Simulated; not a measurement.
Atomic calculation, with input and output: Dy³⁺

System: the dysprosium ion Dy³⁺ in the configuration [Xe] 4f9 (4f5/2: 6, 4f7/2: 3).
Method: Dirac Kohn-Sham, BLYP, spin-unpolarised, spherical densities, point nucleus (the in-house radial solver).

Input file:
```
Z 66
configuration [Xe] 4f9
relativity Dirac
functional b88,lyp
spin unpolarised
j_filling energy
nucleus point
c 137.035999084
```

Energies in input and log are in hartree, lengths in bohr.

The run was one of a batch that the task file lists, launched with:
```bash
python <driver script> task.json out
```

Output:
```
1s1/2   1   2.0000       -1971.25530270
2s1/2   1   2.0000        -329.06799174
2p1/2   1   2.0000        -313.00881842
2p3/2   1   4.0000        -283.59073565
3s1/2   1   2.0000         -74.17594073
3p1/2   1   2.0000         -67.17484203
3p3/2   1   4.0000         -61.06718529
3d3/2   1   4.0000         -49.03799473
3d5/2   1   6.0000         -47.70446049
4s1/2   1   2.0000         -15.62246908
4p1/2   1   2.0000         -12.86095214
4p3/2   1   4.0000         -11.49065779
4d3/2   1   4.0000          -6.94337853
4d5/2   1   6.0000          -6.69455393
4f5/2   1   6.0000          -1.28066112
4f7/2   1   3.0000          -1.24594894
5s1/2   1   2.0000          -2.86517785
5p1/2   1   2.0000          -2.09627231
5p3/2   1   4.0000          -1.90645807
Etot -12167.556224559696
Ekin 13350.49812126454
Encl -29931.455196512536
Eh 4677.709424228438
Exc -264.3085735401375
err 3.3489736264198532e-09
it 14
```

Orbitals:

| orbital | occupation | energy (eV) | ⟨r⟩ (bohr) | outer maximum (bohr) |
| --- | --- | --- | --- | --- |
| 1s | 2 | −53640.6 | 0.02111 | 0.0134 |
| 2s | 2 | −8954.4 | 0.08921 | 0.0762 |
| 2p1/2 | 2 | −8517.4 | 0.07437 | 0.0574 |
| 2p3/2 | 4 | −7716.9 | 0.08143 | 0.0634 |
| 3s | 2 | −2018.4 | 0.2341 | 0.216 |
| 3p1/2 | 2 | −1827.9 | 0.2238 | 0.203 |
| 3p3/2 | 4 | −1661.7 | 0.2372 | 0.216 |
| 3d3/2 | 4 | −1334.4 | 0.2096 | 0.171 |
| 3d5/2 | 6 | −1298.1 | 0.2138 | 0.174 |
| 4s | 2 | −425.109 | 0.5294 | 0.494 |
| 4p1/2 | 2 | −349.964 | 0.5397 | 0.497 |
| 4p3/2 | 4 | −312.677 | 0.5702 | 0.524 |
| 4d3/2 | 4 | −188.939 | 0.6018 | 0.529 |
| 4d5/2 | 6 | −182.168 | 0.6125 | 0.538 |
| 5s | 2 | −77.965 | 1.275 | 1.15 |
| 5p1/2 | 2 | −57.042 | 1.419 | 1.25 |
| 5p3/2 | 4 | −51.877 | 1.511 | 1.32 |
| 4f5/2 | 6 | −34.849 | 0.8018 | 0.532 |
| 4f7/2 | 3 | −33.904 | 0.8138 | 0.537 |

Slater integrals of the outer shells (hartree):

```tsv
integral	value
F0(4f7/2,4f7/2)	1.1471
F2(4f7/2,4f7/2)	0.5376
F4(4f7/2,4f7/2)	0.3358
F6(4f7/2,4f7/2)	0.2412
F0(4f7/2,4f5/2)	1.1551
F2(4f7/2,4f5/2)	0.5418
F4(4f7/2,4f5/2)	0.3385
F6(4f7/2,4f5/2)	0.2431
G0(4f7/2,4f5/2)	1.1518
G2(4f7/2,4f5/2)	0.5404
G4(4f7/2,4f5/2)	0.3377
G6(4f7/2,4f5/2)	0.2425
F0(4f7/2,5p3/2)	0.7161
F2(4f7/2,5p3/2)	0.2439
G2(4f7/2,5p3/2)	0.1266
G4(4f7/2,5p3/2)	0.0977
F0(4f7/2,5p1/2)	0.7534
F2(4f7/2,5p1/2)	0.2692
G2(4f7/2,5p1/2)	0.1479
G4(4f7/2,5p1/2)	0.1127
```

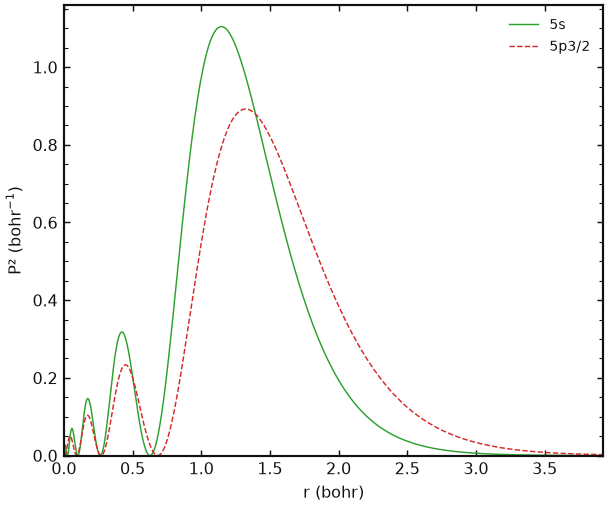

Fig. 1: The radial probability densities P² (large components) of 5s and 5p3/2. 5s: outer maximum at 1.15 bohr, ⟨r⟩ = 1.28 bohr, 4 nodes, eigenvalue −78.0 eV; 5p3/2: outer maximum at 1.32 bohr, ⟨r⟩ = 1.51 bohr, 3 nodes, eigenvalue −51.9 eV. The innermost lobes are too small to be seen at this scale.

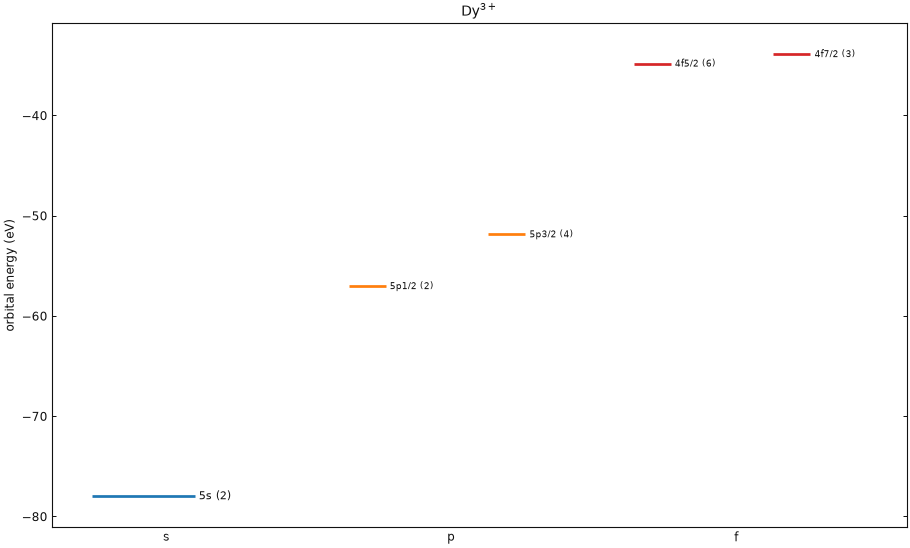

Fig. 2: The outer levels are drawn by angular momentum (occupations in brackets, the lower j at the left of each column). The highest occupied level is 4f7/2 at −33.9 eV. The highest 4 occupied levels, from the top down, are 4f7/2 (−33.9 eV), 4f5/2 (−34.8 eV), 5p3/2 (−51.9 eV), 5p1/2 (−57.0 eV). Spin-orbit splittings: 4f 0.945 eV, 5p 5.17 eV.

Summary:

| quantity | value |
| --- | --- |
| outcome | converged |
| total energy | −12167.5562 hartree |
| kinetic energy | 13350.4981 hartree |
| electron–nucleus energy | −29931.4552 hartree |
| Hartree energy | 4677.7094 hartree |
| exchange–correlation energy | −264.308574 hartree |
| radius at density 0.001 e/bohr³ | 3.20 bohr |
| SCF iterations | 14 |
| hardware | 1 thread of Arm Neoverse N1, 77 GiB of memory available, shared host |

The run behind this needed 0.21 s (wall time) on one thread of Arm Neoverse N1. The machine was shared with other jobs.
